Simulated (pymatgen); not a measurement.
# EuZn₂P₂: X-ray powder diffraction

EuZn₂P₂ is trigonal, space group P3̄m1 (No. 164). This is a computed pattern, not a measured one: kinematic X-ray intensities for Mo Kα₁ radiation (0.7093 Å) from 0° to 30°, with the atoms at rest and neutral spherical atoms. Lines under 0.5 % of the strongest are left out.

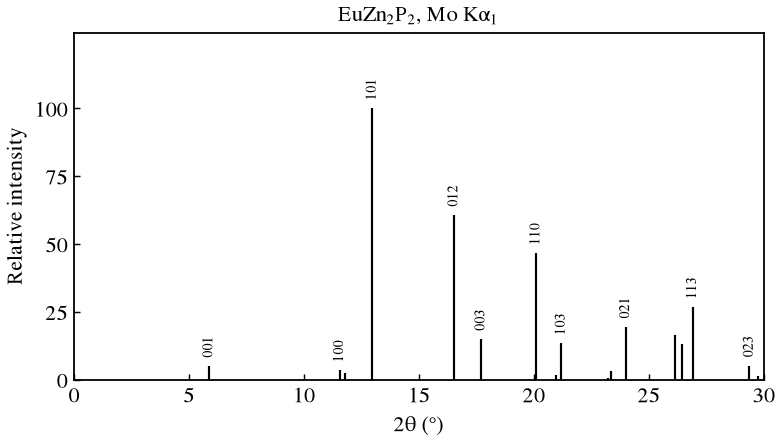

## Questions

1. Which spacing of lattice planes gives the strongest line?
2. Where would the line at 20.10° stand with Cu Kα radiation (1.54184 Å)?
3. (110) stands at 20.10° and (003) at 17.71°. What are a and c of this trigonal cell?

## Answers

1. d = λ / (2 sin θ) = 0.7093 / (2 × sin 6.495°) = 3.135 Å; the planes are (101).
2. The spacing stays at 2.032 Å, so sin θ = 1.54184 / (2 × 2.032) = 0.3794 and 2θ = 44.6°.
3. (110) gives a = d√(4(h² + hk + k²)/3) = 2.032 × 2.000 = 4.06 Å; (003) gives c = 3d = 3 × 2.304 = 6.91 Å.

Run time: 2.5 s on 1 thread of Intel Xeon 6975P-C (Granite Rapids), shared host (pymatgen, X-ray powder pattern, EuZn2P2).
